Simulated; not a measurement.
# Rb₃YP₂O₈ seen along its three axes

Rb₃YP₂O₈ in the trigonal space group P3̄m1, with a = 5.692 Å and c = 8.023 Å. The picture shows the structure after relaxing cell and atoms with PBEsol.

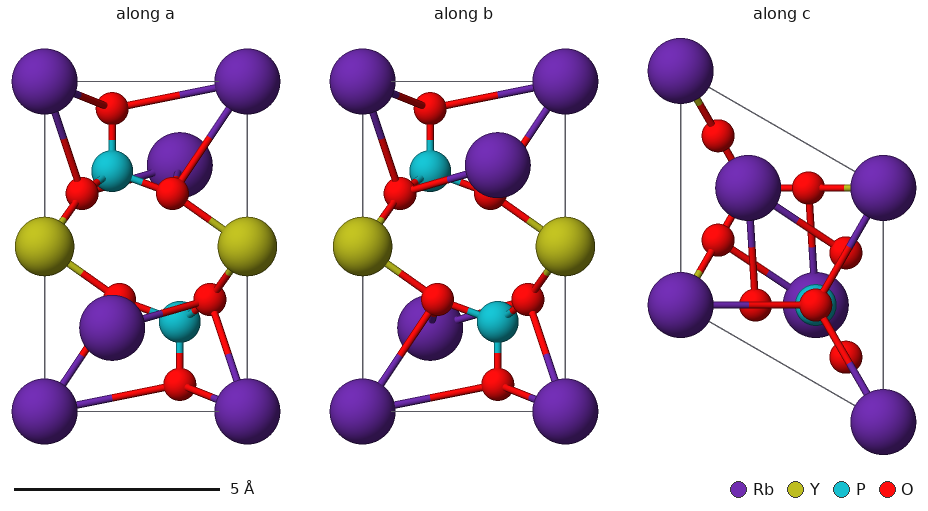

Down c the outline of the cell is a rhombus with angles of 60° and 120°, 5.69 Å on a side. The other two views show the cell's height c = 8.02 Å.

Atoms that lie behind one another merge in such a view: the 24 balls drawn show at 16 places down a, 16 places down b and 12 places down c.

The structure is taken as given: this run doesn't tell whether it is the form that the compound takes at room conditions.

Measured cost: 1.7 min on 1 thread of Arm Neoverse V2, shared host (cell relaxation, PBEsol, Rb3YP2O8, 14 atoms, k-mesh 6×6×4, cutoff 420 eV).
